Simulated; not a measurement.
# Geometry relaxation, with input and output: Ga3N4 (charge −1)

System: Ga3N4, charge −1.
Method: RKS PBE-D4/def2-SVPD.

The geometry: GFN1-xTB start. Figures and captions count atoms from 1; the log counts them from 0 in places.

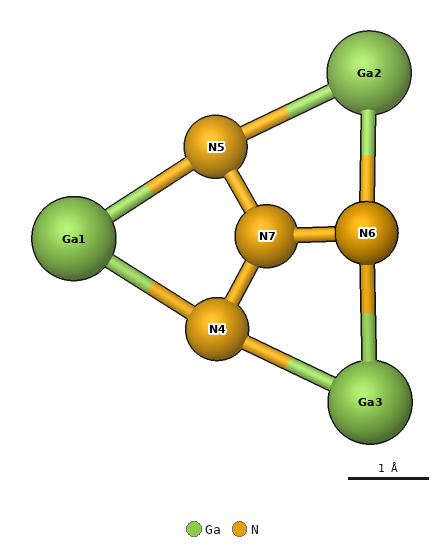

The starting structure (ball-and-stick view, seen on its broad side; atoms are numbered from 1 in the order of the input). Sticks mark near contacts. Bond lengths as drawn: Ga–N 2.13 to 2.15 Å and N–N 1.32 to 1.33 Å.

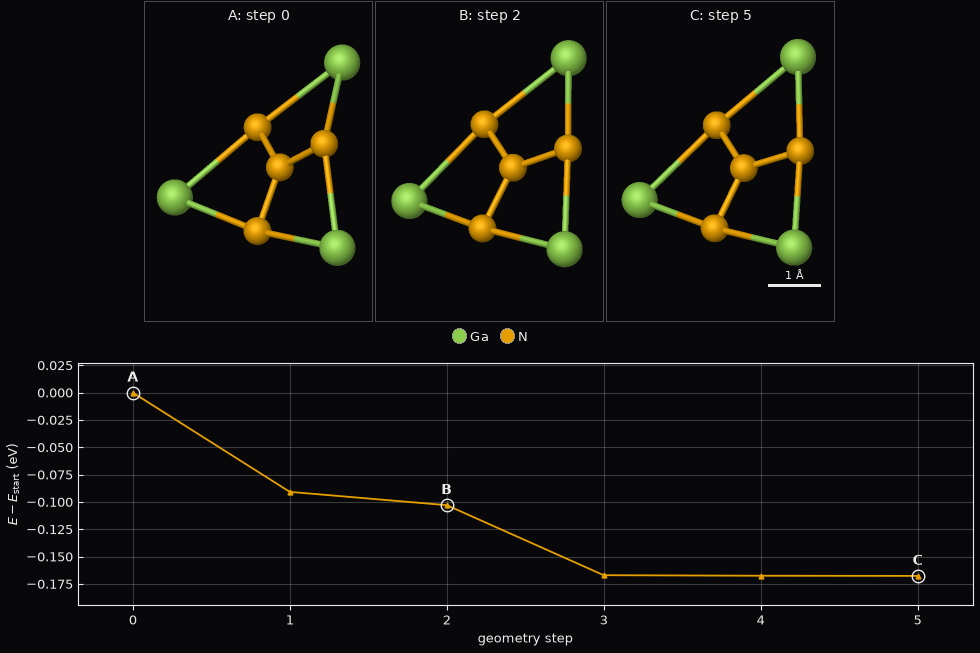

Frames of the relaxation (ball-and-stick view, seen at a tilt) above the curves, on which the letters mark them (the first geometry is step 0 here and step 1 in the log).

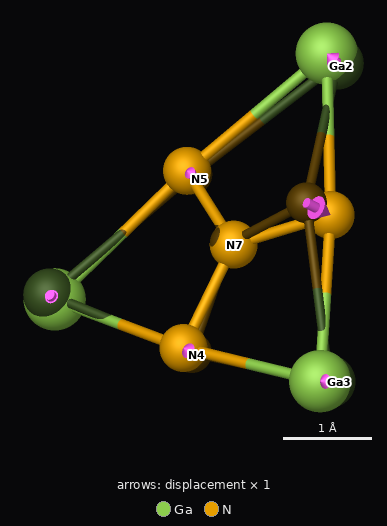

Start (faint) and end (solid) with the displacements as pink arrows, at true length (ball-and-stick view, seen at a tilt). The two geometries are laid on each other by the best rigid fit. The atom that moves furthest after the best rigid fit is N6 (0.39 Å). Largest moves by element: N 0.39 Å, Ga 0.18 Å. Among the contacts that change: Ga3–N6 2.148 → 2.131 Å, Ga2–N5 2.138 → 2.131 Å, N5–N7 1.324 → 1.329 Å. Among the angles that change: Ga2–N6–Ga3 151.0° → 174.6°, Ga1–N4–Ga3 169.5° → 174.6°, Ga1–N5–Ga2 171.0° → 174.6°. After 5 geometry steps the energy has fallen by 0.168 eV. The largest force component goes from 0.64 to 0.001 eV/Å. (Atoms are counted from 1 in the order of the input.)

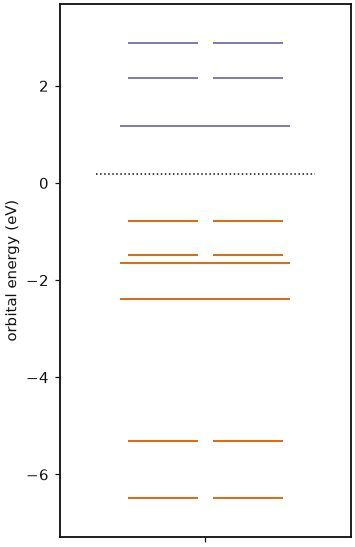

Orbital energies near the frontier; the dotted line parts filled from empty levels, and levels within 0.02 eV of each other stand side by side. Highest filled −0.79 eV, lowest empty 1.16 eV, 1.95 eV apart.

The input that produced these results follows, with the program's output.

**The input**
```yaml
crystal:
  periodic: [false, false, false]
  atoms:
    - {symbol: Ga, position_ang: [-2.049090, -0.178580, -1.315510]}
    - {symbol: Ga, position_ang: [-0.028430, 0.730510, 2.319910]}
    - {symbol: Ga, position_ang: [2.184230, -0.389710, -1.011540]}
    - {symbol: N, position_ang: [0.078770, -0.160510, -1.313680]}
    - {symbol: N, position_ang: [-1.159530, 0.385030, 0.538680]}
    - {symbol: N, position_ang: [0.999840, -0.346670, 0.779580]}
    - {symbol: N, position_ang: [-0.025780, -0.040070, 0.002550]}
basis:
  gaussian: {orbitals: def2-SVPD}
total_charge: -1
hamiltonian: {xc: pbe, dispersion: d4}
scf: {lower_state_search: "off"}
output: {orbitals: {seedname: orbitals}}
relax: {f_tol: 0.02, max_steps: 100}
```

Command:
```bash
dft run in.yaml --threads 4 --pin off --events-out ev --progress --plain --max-ram 4787MiB
```

**Log**
```
Functional definition: PBE
  name "PBE"
  cite "Perdew, Burke & Ernzerhof, Phys. Rev. Lett. 77, 3865 (1996) doi:10.1103/PhysRevLett.77.3865"
  parent pbe
  parameter kappa = 0.804
  parameter beta = 0.06672455060314922
  exchange = pbe_x(kappa = kappa, mu = beta*pi^2/3)
  correlation = pbe_c(beta = beta)
these checks for a lower state are left out or cut short: stability, starts, cluster_reference, orbital_swaps, neighbouring_geometries, increment
1945 factors; their error is unknown
mean field evaluation 1: about -163031.9509 eV, gradient 7.3e1 eV
mean field evaluation 2: about -162990.5681 eV, gradient 1.6e2 eV
mean field evaluation 4: about -163039.9341 eV, gradient 1.5e1 eV
mean field evaluation 8: about -163040.4539 eV, gradient 1.9e-1 eV
mean field evaluation 16: about -163040.3613 eV, gradient 1.1e-3 eV
mean field -163040.36130442 eV, -5991.6227652112 hartree, gradient 1.4e-6 eV, S^2 0.000000; 0 other end points of the search recorded, 0 dependent functions left out
the calculation of the forces begins
reference -163040.36134795 eV, -5991.6227668112 hartree; 61, 61 occupied and 133, 133 virtual orbitals, 1945 factors
relax step   1: F+E_penalty+E_count = -163040.73303036 eV  Δ(F+E_penalty+E_count) = +0.000e0 eV  max|allowed force component| = 6.413e-1 eV/Å  Δτ_max = 0.0000 Å  (21 SCF iters, accepted)
these checks for a lower state are left out or cut short: stability, starts, cluster_reference, orbital_swaps, neighbouring_geometries, increment
1945 factors; their error is unknown
mean field evaluation 32: about -163040.4535 eV, gradient 1.8e-6 eV
mean field -163040.45351284 eV, -5991.6261538084 hartree, gradient 1.8e-6 eV, S^2 0.000000; 0 other end points of the search recorded, 0 dependent functions left out
the calculation of the forces begins
reference -163040.45355623 eV, -5991.6261554028 hartree; 61, 61 occupied and 133, 133 virtual orbitals, 1945 factors
relax step   2: F+E_penalty+E_count = -163040.82377153 eV  Δ(F+E_penalty+E_count) = -9.074e-2 eV  max|allowed force component| = 3.629e-1 eV/Å  Δτ_max = 0.1223 Å  (29 SCF iters, accepted)
these checks for a lower state are left out or cut short: stability, starts, cluster_reference, orbital_swaps, neighbouring_geometries, increment
1945 factors; their error is unknown
mean field -163040.46809933 eV, -5991.6266898518 hartree, gradient 3.0e-6 eV, S^2 0.000000; 0 other end points of the search recorded, 0 dependent functions left out
the calculation of the forces begins
reference -163040.46814265 eV, -5991.6266914439 hartree; 61, 61 occupied and 133, 133 virtual orbitals, 1945 factors
relax step   3: F+E_penalty+E_count = -163040.83593462 eV  Δ(F+E_penalty+E_count) = -1.216e-2 eV  max|allowed force component| = 9.949e-1 eV/Å  Δτ_max = 0.1881 Å  (27 SCF iters, accepted)
these checks for a lower state are left out or cut short: stability, starts, cluster_reference, orbital_swaps, neighbouring_geometries, increment
1945 factors; their error is unknown
mean field -163040.53103103 eV, -5991.6290025491 hartree, gradient 2.9e-6 eV, S^2 0.000000; 0 other end points of the search recorded, 0 dependent functions left out
the calculation of the forces begins
reference -163040.53107417 eV, -5991.6290041345 hartree; 61, 61 occupied and 133, 133 virtual orbitals, 1945 factors
relax step   4: F+E_penalty+E_count = -163040.89999965 eV  Δ(F+E_penalty+E_count) = -6.407e-2 eV  max|allowed force component| = 7.386e-2 eV/Å  Δτ_max = 0.0781 Å  (29 SCF iters, accepted)
these checks for a lower state are left out or cut short: stability, starts, cluster_reference, orbital_swaps, neighbouring_geometries, increment
1945 factors; their error is unknown
mean field -163040.53191987 eV, -5991.6290352135 hartree, gradient 2.8e-6 eV, S^2 0.000000; 0 other end points of the search recorded, 0 dependent functions left out
the calculation of the forces begins
reference -163040.53196302 eV, -5991.6290367994 hartree; 61, 61 occupied and 133, 133 virtual orbitals, 1945 factors
relax step   5: F+E_penalty+E_count = -163040.90049337 eV  Δ(F+E_penalty+E_count) = -4.937e-4 eV  max|allowed force component| = 3.108e-2 eV/Å  Δτ_max = 0.0185 Å  (23 SCF iters, accepted)
these checks for a lower state are left out or cut short: stability, starts, cluster_reference, orbital_swaps, neighbouring_geometries, increment
1945 factors; their error is unknown
mean field -163040.53183145 eV, -5991.6290319640 hartree, gradient 2.9e-6 eV, S^2 0.000000; 0 other end points of the search recorded, 0 dependent functions left out
the calculation of the forces begins
reference -163040.53187458 eV, -5991.6290335492 hartree; 61, 61 occupied and 133, 133 virtual orbitals, 1945 factors
relax step   6: F+E_penalty+E_count = -163040.90064655 eV  Δ(F+E_penalty+E_count) = -1.532e-4 eV  max|allowed force component| = 9.965e-4 eV/Å  Δτ_max = 0.0058 Å  (23 SCF iters, accepted)
Total energy: -163040.90068969 eV, -5991.6425872543 hartree
Atom 0 at    -2.052965    -0.045000    -1.350871 Å, force    -0.000196    -0.000338    -0.000047 eV/Å
Atom 1 at    -0.110665     0.584159     2.385009 Å, force    -0.000161    -0.000577     0.000034 eV/Å
Atom 2 at     2.164406    -0.533430    -1.035559 Å, force     0.000023    -0.000577     0.000041 eV/Å
Atom 3 at     0.059837    -0.316121    -1.289961 Å, force     0.000467     0.000125     0.000047 eV/Å
Atom 4 at    -1.170769     0.288318     0.560129 Å, force     0.000393     0.000315     0.000626 eV/Å
Atom 5 at     1.110369     0.023704     0.730819 Å, force     0.000416     0.000661     0.000296 eV/Å
Atom 6 at    -0.000204    -0.001631     0.000423 Å, force    -0.000941     0.000391    -0.000997 eV/Å
Dipole moment:     0.000043    -0.000063     0.000087 e Å
Checks for a lower state left out: stability, starts, cluster_reference, orbital_swaps, neighbouring_geometries, increment
```

**Trajectory as extended XYZ (Å, eV, eV/Å), 6 frames, from step=1 to step=6**
```
7
Properties=species:S:1:pos:R:3:forces:R:3 step=1 energy=-163040.73303
Ga   -2.0491   -0.1786   -1.3155    0.0255   0.2386  -0.0565
Ga   -0.0284    0.7305    2.3199   -0.0642  -0.2102  -0.0543
Ga    2.1842   -0.3897   -1.0115   -0.1737  -0.1230   0.0632
N     0.0788   -0.1605   -1.3137    0.0146  -0.2388  -0.4161
N    -1.1595    0.3850    0.5387   -0.4150   0.0364   0.2120
N     0.9998   -0.3467    0.7796    0.6413   0.4419   0.2730
N    -0.0258   -0.0401    0.0026   -0.0285  -0.1449  -0.0214
7
Properties=species:S:1:pos:R:3:forces:R:3 step=2 energy=-163040.82377
Ga   -2.0524   -0.1242   -1.3319   -0.0264   0.1559  -0.0614
Ga   -0.0614    0.7007    2.3403   -0.0190  -0.1169  -0.0312
Ga    2.1774   -0.4232   -1.0309   -0.0825  -0.0620   0.0501
N     0.0719   -0.2124   -1.3122   -0.0283  -0.2951   0.0793
N    -1.1671    0.3527    0.5473   -0.0371  -0.2442   0.0522
N     1.0537   -0.2369    0.7799   -0.0630   0.1994  -0.1286
N    -0.0220   -0.0567    0.0076    0.2563   0.3629   0.0395
7
Properties=species:S:1:pos:R:3:forces:R:3 step=3 energy=-163040.83594
Ga   -2.0584   -0.0125   -1.3650    0.1178  -0.0170   0.0761
Ga   -0.1107    0.6520    2.3711    0.0158  -0.0632  -0.0138
Ga    2.1686   -0.4727   -1.0581   -0.0093  -0.0438   0.0305
N     0.0534   -0.3458   -1.2988    0.1806   0.5077   0.8071
N    -1.1853    0.2562    0.5702    0.7566   0.1928  -0.2506
N     1.1275   -0.0640    0.7724   -0.9949   0.4157  -0.8316
N     0.0050   -0.0132    0.0082   -0.0667  -0.9922   0.1822
7
Properties=species:S:1:pos:R:3:forces:R:3 step=4 energy=-163040.90000
Ga   -2.0474   -0.0281   -1.3547   -0.0205  -0.0007  -0.0099
Ga   -0.1096    0.6064    2.3787    0.0030  -0.0034   0.0193
Ga    2.1639   -0.5115   -1.0431    0.0240  -0.0107  -0.0013
N     0.0590   -0.3278   -1.2880   -0.0133   0.0158   0.0739
N    -1.1732    0.2769    0.5642    0.0624  -0.0205  -0.0393
N     1.1093    0.0033    0.7372   -0.0662   0.0069  -0.0472
N    -0.0020   -0.0192    0.0056    0.0106   0.0124   0.0045
7
Properties=species:S:1:pos:R:3:forces:R:3 step=5 energy=-163040.90049
Ga   -2.0542   -0.0410   -1.3533    0.0256  -0.0003   0.0175
Ga   -0.1103    0.5898    2.3863    0.0015  -0.0101  -0.0311
Ga    2.1671   -0.5291   -1.0381   -0.0282   0.0049   0.0148
N     0.0595   -0.3188   -1.2891   -0.0005  -0.0030  -0.0132
N    -1.1710    0.2854    0.5608   -0.0118   0.0030   0.0048
N     1.1096    0.0193    0.7318    0.0129   0.0028   0.0077
N    -0.0007   -0.0056    0.0015    0.0005   0.0026  -0.0005
7
Properties=species:S:1:pos:R:3:forces:R:3 step=6 energy=-163040.90065
Ga   -2.0530   -0.0450   -1.3509   -0.0002  -0.0003   0.0000
Ga   -0.1107    0.5842    2.3850   -0.0002  -0.0006   0.0000
Ga    2.1644   -0.5334   -1.0356    0.0000  -0.0006   0.0000
N     0.0598   -0.3161   -1.2900    0.0005   0.0001   0.0000
N    -1.1708    0.2883    0.5601    0.0004   0.0003   0.0006
N     1.1104    0.0237    0.7308    0.0004   0.0007   0.0003
N    -0.0002   -0.0016    0.0004   -0.0009   0.0004  -0.0010
```

**Summary**

```csv
quantity,value
outcome,converged
total energy,−163040.9007 eV
mean-field energy,−163040.5319 eV
dispersion energy,−0.3688 eV
HOMO,−0.79 eV
LUMO,1.16 eV
largest force (length of the vector) at the end,0.001 eV/Å
hardware,"4 threads of Arm Neoverse V1, 23 GiB of memory available, shared host"
wall time,15 s (CPU time 56 s)
peak memory,0.36 GiB
```
